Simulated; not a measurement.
# How the lattice of Zn takes up heat

Zinc (Zn, space group P6₃/mmc, No. 194), a = 2.606 Å and c = 4.868 Å. The phonons behind the curve were computed with PBE+D3(BJ) by linear response on a 6 × 6 × 2 mesh of wavevectors, at the computed lattice constants.

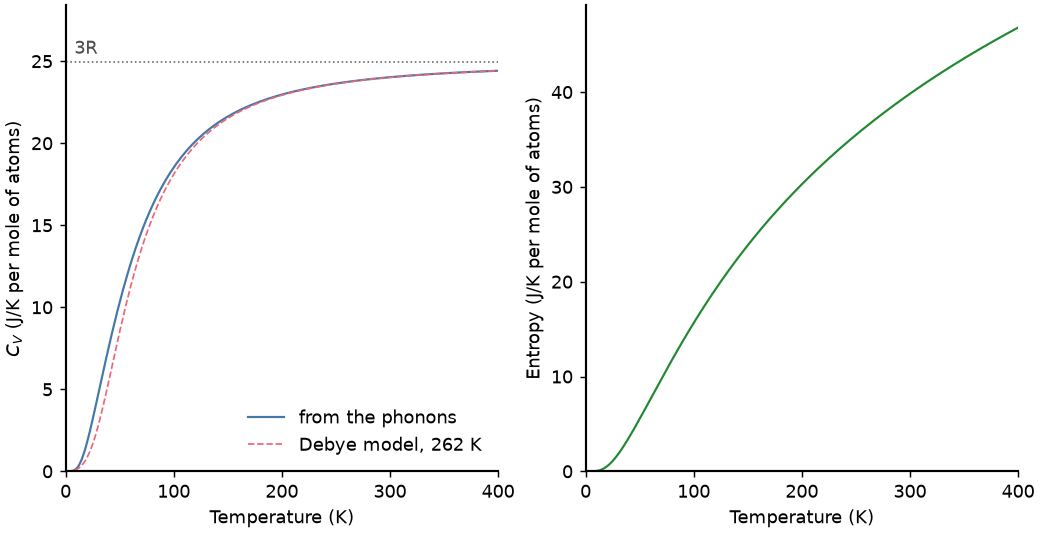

At 300 K the heat capacity is 24.0 J/K per mole of atoms, 96 % of the classical 3R = 24.9. Half of 3R is reached at 59 K and 90 % at 176 K. The highest phonon frequency is 234 cm⁻¹, which corresponds to 337 K: far below that temperature the stiffest modes are hardly excited. The dashed line is a Debye model with 262 K, taken from the second moment of the spectrum. It departs most near 38 K, where it is 2.1 J/K lower than the sum over the computed modes. The vibrational entropy at 300 K is 39.8 J/K per mole of atoms. All of this is harmonic, at constant volume.

Run time: 8.3 min on 4 threads of Intel Xeon Platinum 8488C (Sapphire Rapids), shared host (DFPT phonons, PBE+D3(BJ), Zn, 2 atoms, k-mesh 24×24×10, cutoff 420 eV, q-mesh 6×6×2).
